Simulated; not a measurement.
**C₃HF₅: inputs that go wrong**

Aim: try 3 inputs for C₃HF₅ as typed, read how each ends, and find what has to change.

Method: the settings change from run to run; program: unnamed code, Gaussian basis.

### 1 The geometry

The geometry comes from an earlier relaxation with PBE0-D4 in a triple-zeta def2 set; it is a stationary point, not always the lowest conformer.

9 atoms, charge 0, spin multiplicity 1.

Atoms are counted from 1 here; the program's logs count them from 0.

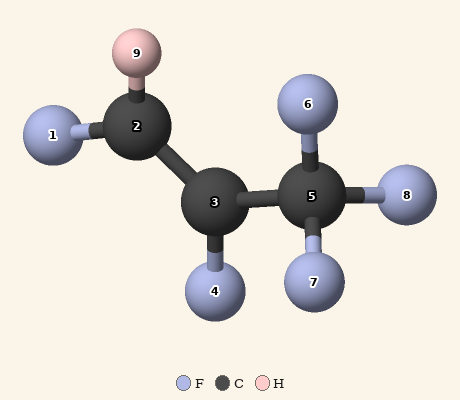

The structure; fluorine light blue, carbon dark grey, hydrogen pink; atoms are numbered from 1 in the order of the file.

### 2 Attempt 1

in.yaml reads:

```yaml
crystal:
  periodic: [false, false, false]
  atoms:
    - {symbol: F, position_ang: [0.147658, -1.570821, 1.995676]}
    - {symbol: C, position_ang: [-0.106369, -0.432335, 1.501135]}
    - {symbol: C, position_ang: [0.089590, -0.602281, -0.078718]}
    - {symbol: F, position_ang: [0.276549, -1.643799, -0.729446]}
    - {symbol: C, position_ang: [-0.065585, 0.709811, -0.846588]}
    - {symbol: F, position_ang: [-0.375587, 1.609561, -0.060573]}
    - {symbol: F, position_ang: [1.223440, 0.891638, -1.390090]}
    - {symbol: F, position_ang: [-0.954347, 0.760550, -1.760590]}
    - {symbol: H, position_ang: [-0.212270, 0.270688, 1.822386]}
basis:
  gaussian: {orbitals: "6-31++G**"}
hamiltonian: {xc: {name: PBE-QIDH}}
relax: {f_tol: 0.001, max_steps: 3}
output: {forces: true}
```

On the command line:

```
dft run in.yaml --threads 8 --pin off --events-out ev --progress --plain --max-ram 18278MiB
```

Log:

```text
Functional definition: PBE-QIDH
  name "PBE-QIDH"
  cite "Brémond, Sancho-García, Pérez-Jiménez & Adamo, J. Chem. Phys. 141, 031101 (2014) doi:10.1063/1.4890314"
  cite "Perdew, Burke & Ernzerhof, Phys. Rev. Lett. 77, 3865 (1996) doi:10.1103/PhysRevLett.77.3865"
  parameter a = 3^(-1/3)
  parameter c = 1/3
  exchange = (1 - a)*pbe_x + a*exact_x
  correlation = (1 - c)*pbe_c + c*(mp2_os + mp2_ss)
1535 factors; integrals over basis functions are off by at most 2.6e-4 eV
mean field evaluation 1: about -16665.6906 eV, gradient 4.4e1 eV
mean field evaluation 2: about -16665.8243 eV, gradient 4.4e1 eV
mean field evaluation 4: about -16669.2931 eV, gradient 6.2e0 eV
mean field evaluation 8: about -16669.3970 eV, gradient 5.5e-1 eV
mean field evaluation 16: about -16669.3981 eV, gradient 3.4e-4 eV
mean field -16669.39811076 eV, -612.5890816467 hartree, gradient 7.9e-6 eV, S^2 0.000000; 0 other end points of the search recorded, 0 dependent functions left out; unrestricted orbitals would lower it
8 core orbitals not correlated: weight in the atoms' cores, before any rotation towards them, 1.000 or more for the frozen orbitals, at most 0.000 for the correlated occupied ones
reference -16669.39813250 eV, -612.5890824454 hartree; 24, 24 occupied and 126, 126 virtual orbitals, 1535 factors
second order -38.89865177 eV of doubles, -0.00000000 eV of singles
the calculation of the forces begins
relax step   1: F+E_penalty+E_count = -16682.36432802 eV  Δ(F+E_penalty+E_count) = +0.000e0 eV  max|allowed force component| = 2.584e1 eV/Å  Δτ_max = 0.0000 Å  (38 SCF iters, accepted)
these checks for a lower state are left out or cut short: starts, cluster_reference, orbital_swaps, neighbouring_geometries, increment
1537 factors; integrals over basis functions are off by at most 3.9e-4 eV
mean field evaluation 32: about -16674.9270 eV, gradient 1.0e-6 eV
mean field -16674.92704723 eV, -612.7922663141 hartree, gradient 1.0e-6 eV, S^2 0.000000; 0 other end points of the search recorded, 0 dependent functions left out
8 core orbitals not correlated: weight in the atoms' cores, before any rotation towards them, 1.000 or more for the frozen orbitals, at most 0.000 for the correlated occupied ones
reference -16674.92707019 eV, -612.7922671580 hartree; 24, 24 occupied and 126, 126 virtual orbitals, 1537 factors
second order -38.62293582 eV of doubles, -0.00000000 eV of singles
the calculation of the forces begins
relax step   2: F+E_penalty+E_count = -16687.80135917 eV  Δ(F+E_penalty+E_count) = -5.437e0 eV  max|allowed force component| = 5.364e0 eV/Å  Δτ_max = 0.1952 Å  (55 SCF iters, accepted)
these checks for a lower state are left out or cut short: starts, cluster_reference, orbital_swaps, neighbouring_geometries, increment
1537 factors; integrals over basis functions are off by at most 5.3e-4 eV
mean field -16675.31814515 eV, -612.8066388978 hartree, gradient 2.1e-6 eV, S^2 0.000000; 0 other end points of the search recorded, 0 dependent functions left out
8 core orbitals not correlated: weight in the atoms' cores, before any rotation towards them, 1.000 or more for the frozen orbitals, at most 0.000 for the correlated occupied ones
reference -16675.31816821 eV, -612.8066397450 hartree; 24, 24 occupied and 126, 126 virtual orbitals, 1537 factors
second order -38.48328835 eV of doubles, -0.00000000 eV of singles
the calculation of the forces begins
relax step   3: F+E_penalty+E_count = -16688.14590794 eV  Δ(F+E_penalty+E_count) = -3.445e-1 eV  max|allowed force component| = 2.220e0 eV/Å  Δτ_max = 0.1281 Å  (47 SCF iters, accepted)
Error: geometry relaxation did not converge after 3 steps: max|allowed force component| = 2.22e0 eV/Å (threshold 1.0e-3). Raise `relax.max_steps` over both its present limit and 3, loosen `relax.f_tol`, or start from a geometry closer to equilibrium. Where this run's directory can be resumed (`checkpoint.write`), a resume goes on for up to `relax.max_steps` more
```

Wall time 18 s (8 threads of Arm Neoverse V1, shared host); peak memory 0.64 GiB.

What is wrong: It stopped unconverged. The relaxation is allowed too few steps for its threshold. The start was also shaken off the relaxed geometry, so there is far to go. Cure: raise relax.max_steps.

### 3 Attempt 2

in.yaml reads:

```yaml
crystal:
  periodic: [false, false, false]
  atoms:
    - {symbol: F, position_ang: [-0.007620, -1.631276, 1.997955]}
    - {symbol: C, position_ang: [-0.072391, -0.522686, 1.281276]}
    - {symbol: C, position_ang: [0.085495, -0.538474, -0.031507]}
    - {symbol: F, position_ang: [0.316511, -1.651179, -0.713339]}
    - {symbol: C, position_ang: [0.021655, 0.686764, -0.889953]}
    - {symbol: F, position_ang: [-0.211013, 1.774506, -0.153124]}
    - {symbol: F, position_ang: [1.166389, 0.869591, -1.551495]}
    - {symbol: F, position_ang: [-0.949545, 0.585405, -1.799936]}
    - {symbol: H, position_ang: [-0.260882, 0.381047, 1.842924]}
basis:
  gaussian: {orbitals: def2-SVPD, fitting: {mean_field: cc-pVTZ-jkfit}}
hamiltonian: {xc: {name: CAM-B3LYP}, dispersion: d3bjatm}
smearing: {width: 0.1}
output: {forces: true}
```

The command is unchanged.

Log:

```text
Error: YAML parse error: error: line 16 column 1: unknown field `smearing`, expected one of crystal, accuracy, basis, kpoints, hamiltonian, magnetization, projection, total_charge, correlation, batch, efield, external_charges, scf, relax, neb, saddle, md, ramp, phonons, dielectric, real_time, elastic, magnetic_configurations, gw, evaluate, workflow, output, checkpoint, execution
  --> <input>:16:1
   |
14 |   gaussian: {orbitals: def2-SVPD, fitting: {mean_field: cc-pVTZ-j…
15 | hamiltonian: {xc: {name: CAM-B3LYP}, dispersion: d3bjatm}
16 | smearing: {width: 0.1}
   | ^ unknown field `smearing`, expected one of crystal, accuracy, basis, kpoints, hamiltonian, magnetization, projection, total_charge, correlation, batch, efield, external_charges, scf, relax, neb, saddle, md, ramp, phonons, dielectric, real_time, elastic, magnetic_configurations, gw, evaluate, workflow, output, checkpoint, execution
17 | output: {forces: true}
   |
```

It took 0.05 s on 8 threads of Arm Neoverse V1, shared host.

What is wrong: Refused before any calculation. The input holds a key that doesn't belong there. Fix: remove the key, or spell it as the input reference has it.

### 4 Attempt 3

in.yaml reads:

```yaml
crystal:
  periodic: [false, false, false]
  atoms:
    - {symbol: F, position_ang: [-0.014399, -3.082666, 3.775589]}
    - {symbol: C, position_ang: [-0.136798, -0.987734, 2.421261]}
    - {symbol: C, position_ang: [0.161562, -1.017568, -0.059540]}
    - {symbol: F, position_ang: [0.598119, -3.120277, -1.348016]}
    - {symbol: C, position_ang: [0.040922, 1.297797, -1.681768]}
    - {symbol: F, position_ang: [-0.398757, 3.353332, -0.289362]}
    - {symbol: F, position_ang: [2.204157, 1.643290, -2.931901]}
    - {symbol: F, position_ang: [-1.794381, 1.106256, -3.401388]}
    - {symbol: H, position_ang: [-0.492996, 0.720075, 3.482623]}
basis:
  gaussian: {orbitals: 6-31G}
hamiltonian: {xc: {name: HF}}
correlation: {method: mp2}
scf: {lower_state_search: off}
output: {forces: true}
```

Launched as before.

Log (excerpt; [...] marks lines left out):

```text
Functional definition: HF
  name "HF"
  cite "Fock, Z. Phys. 61, 126 (1930) doi:10.1007/BF01340294"
  parent pbe
[...]
794 factors; integrals over basis functions are off by at most 2.5e-4 eV
[...]
mean field -16586.80782610 eV, -609.5539446671 hartree, gradient 5.9e-6 eV, S^2 0.000000; 0 other end points of the search recorded, 0 dependent functions left out; unrestricted orbitals would lower it
8 core orbitals not correlated: weight in the atoms' cores, before any rotation towards them, 1.000 or more for the frozen orbitals, at most 0.000 for the correlated occupied ones
reference -16586.80782610 eV, -609.5539446671 hartree; 24, 24 occupied and 42, 42 virtual orbitals, 794 factors
second order -33.78070332 eV of doubles, -0.00000000 eV of singles
[...]
Total energy: -16620.58852942 eV, -610.7953626166 hartree
Atom 0 at    -0.014399    -3.082666     3.775589 Å, force    -0.122053     1.559441    -0.746887 eV/Å
Atom 1 at    -0.136798    -0.987734     2.421261 Å, force    -0.338118     0.640994     2.122876 eV/Å
Atom 2 at     0.161562    -1.017568    -0.059540 Å, force     0.039337     1.051497    -1.529287 eV/Å
Atom 3 at     0.598119    -3.120277    -1.348016 Å, force    -0.257752     1.342536     0.644660 eV/Å
Atom 4 at     0.040922     1.297797    -1.681768 Å, force     0.091603    -1.037005     0.412501 eV/Å
Atom 5 at    -0.398757     3.353332    -0.289362 Å, force     0.250803    -1.129869    -0.842677 eV/Å
Atom 6 at     2.204157     1.643290    -2.931901 Å, force    -1.126523    -0.079547     0.633503 eV/Å
Atom 7 at    -1.794381     1.106256    -3.401388 Å, force     0.933194     0.196942     0.875074 eV/Å
Atom 8 at    -0.492996     0.720075     3.482623 Å, force     0.529510    -2.544989    -1.569764 eV/Å
Dipole moment:    -0.266024     1.065647     1.030125 e Å
Checks for a lower state left out: starts, cluster_reference, orbital_swaps, neighbouring_geometries, increment
```

Run time: 0.65 s. Hardware: 8 threads of Arm Neoverse V1, shared host.

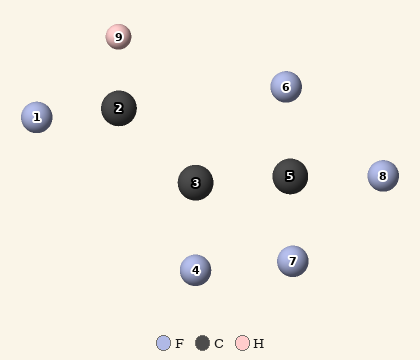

The geometry of this input.

Diagnosis: The run converged, but a converged run isn't a right one. The coordinates are in bohr but typed as ångström. The shortest distance is 2.04 Å (C2–H9), against 1.08 Å in the relaxed molecule. Its energy is no property of the relaxed molecule. To mend it, take the coordinates from the file in ångström.

### 5 How the tries ended

```csv
attempt,level,ended,cause,time
1,PBE-QIDH/6-31++G**,not converged,the relaxation is allowed too few steps for its threshold,18 s
2,CAM-B3LYP/def2-SVPD,refused,the input holds a key that doesn't belong there,0.05 s
3,MP2/6-31G,converged,the coordinates are in bohr but typed as ångström,0.65 s
```

**Reading.** 1 not converged, 1 refused, 1 converged. A refusal costs next to no computing time. The dangerous case is the input that converges on a wrong geometry, charge, spin, basis or grid: often only a look at the input shows it.
